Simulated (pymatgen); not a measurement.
# Simulated neutron powder pattern of LaCoO₃

LaCoO₃ is trigonal, space group R3̄c (No. 167). What is shown is a simulation from the crystal structure: neutrons of 2.0775 Å, from 5° to 80°, kinematic theory, the atoms at rest. Lines under 1 % of the strongest are left out.

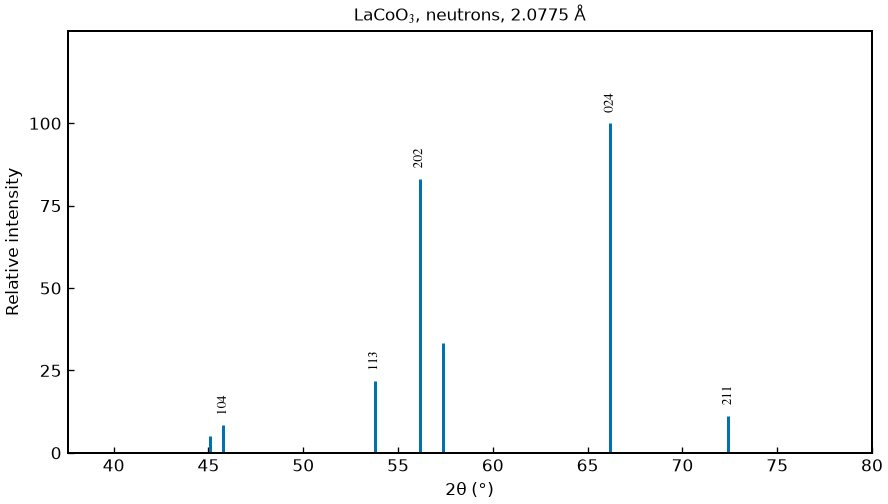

**Which spacing of lattice planes gives the strongest line?** d = λ / (2 sin θ) = 2.0775 / (2 × sin 33.095°) = 1.902 Å; the planes are (024).

**Where would the line at 57.37° stand with neutrons of 1.54 Å?** The spacing stays at 2.164 Å, so sin θ = 1.54 / (2 × 2.164) = 0.3558 and 2θ = 41.7°.

**(110) stands at 45.06° and (006) at 57.37°. What are a and c of this trigonal cell?** (110) gives a = d√(4(h² + hk + k²)/3) = 2.711 × 2.000 = 5.42 Å; (006) gives c = 6d = 6 × 2.164 = 12.98 Å.

Cost of the run (pymatgen, neutron powder pattern, LaCoO3): 1.4 s of wall time on 1 thread of Arm Neoverse V1, shared host.
